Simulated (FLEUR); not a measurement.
System: CeSb, space group Fm-3m.

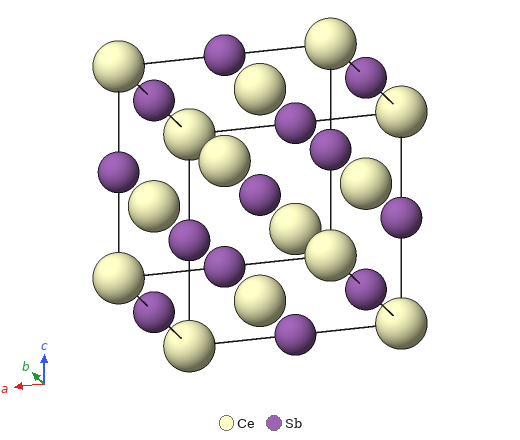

The structure (cerium light yellow, antimony purple). Some periodic images of atoms are drawn too.

```xyz
4
Lattice="0.0000 3.1995 3.1995 6.3990 0.0000 6.3990 6.3990 3.1995 3.1995" Properties=species:S:1:pos:R:3 pbc="T T T"
Ce    0.0000    0.0000    0.0000
Ce    3.1995    0.0000    3.1995
Sb    3.1995    3.1995    3.1995
Sb    6.3990    3.1995    6.3990
```

Method: PBE with U = 6.7 eV, J = 0.7 eV on Ce f; all-electron FLAPW, Dirac cores, scalar-relativistic bands with spin-orbit coupling (FLEUR MaX-R8.1). Settings: kmax 3.6 1/bohr, gmax 10.8 1/bohr, muffin tin radii Ce: 2.8, Sb: 2.8 bohr, lmax Ce: [10, 8], Sb: [10, 8], hist occupations, smearing width 0.08 eV, mixer Anderson, mixing 0.05, max iterations 130, stop 0.0001 me/bohr³, collinear spin, spin orbit on, 6×3×6 k-mesh, double counting FLL, axis [001], axis cartesian (0, 0, 1), seeded occupations f states of whole m, Hund's three rules, starting moments 1 -1 0 0 μB. Known weakness: open f shell state may not be lowest. The f shell was seeded by Hund's rules, so the run need not end in the lowest state; crystal-field states that mix several m can carry less. Only 3 starts were tried; other patterns of signs, canted and longer-period orders were not. Open f shells have many stationary orbital fillings, so the state need not be the lowest, and spin-only moments miss the orbital part.

The database entry behind the starting cell differs from later determinations by our own check (about 0.3 % short), so it need not match the best structure at ambient conditions.

Question: Give the orbital moment in the sphere, along the spin axis at this level of theory.

Opposed moments of equal size cancel, so the cell has no net moment. Symmetry leaves 2 kinds of site among the 4 atoms, and equivalent atoms carry values of equal size. Of the orbital moment in the sphere, along the spin axis by atom, the largest in size is -2.89 μB, on Ce1.

Orbital moment in the sphere, along the spin axis by atom:

```
atom  orbital moment in the sphere, along the spin axis (μB)
 Ce1                                                   -2.89
 Ce2                                                    2.89
 Sb3                                                    0.00
 Sb4                                                    0.00
```

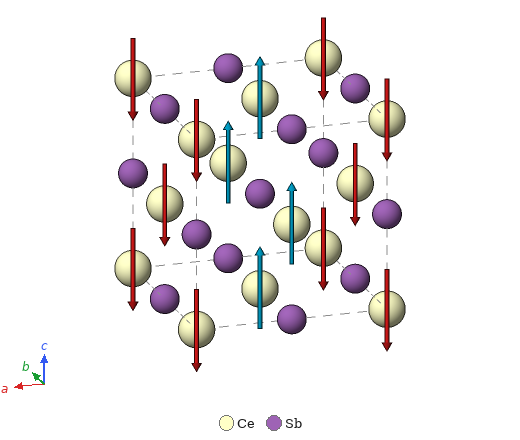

Orbital moment in the sphere, along the spin axis as arrows, the longest 2.89 μB. Up and down stand for the sign. Arrows give size and sign along the axis of quantisation, drawn up and down the page. The two directions have two colours.

Measured cost of this study's runs, whether or not they are used above (FLEUR, SCF, CeSb), all on 4 MPI ranks of Intel Xeon 6975P-C (Granite Rapids), shared host:

| level | atoms | k-mesh | wall time |
| --- | --- | --- | --- |
| PBE+U, LAPW, spin-polarised | 2 | 6×6×6 | 9.7 s |
| PBE+U, LAPW, spin-polarised | 4 | 6×3×6 | 54 s |
| PBE+U, LAPW, spin-polarised | 4 | 6×6×3 | 76 s |
| PBE+U, LAPW, spin-orbit | 4 | 6×3×6 | 6.9 min |

[Logs and program files are shortened in this print: banners, set-up blocks, solver, clock and traceback lines can be left out without a mark of their own.]

[Logs are printed without paths, hosts, clocks, repeated set-up lines and the standing remarks that a program may print on its own settings, such as how far it seeks lower states.]

[Hosts, paths, dates, database ids (printed as entryN), source tags and the programs' standing remarks are cut or masked in the printed files.]

[Where a cell is said to come from a database of computed structures, the database is the Materials Project.]
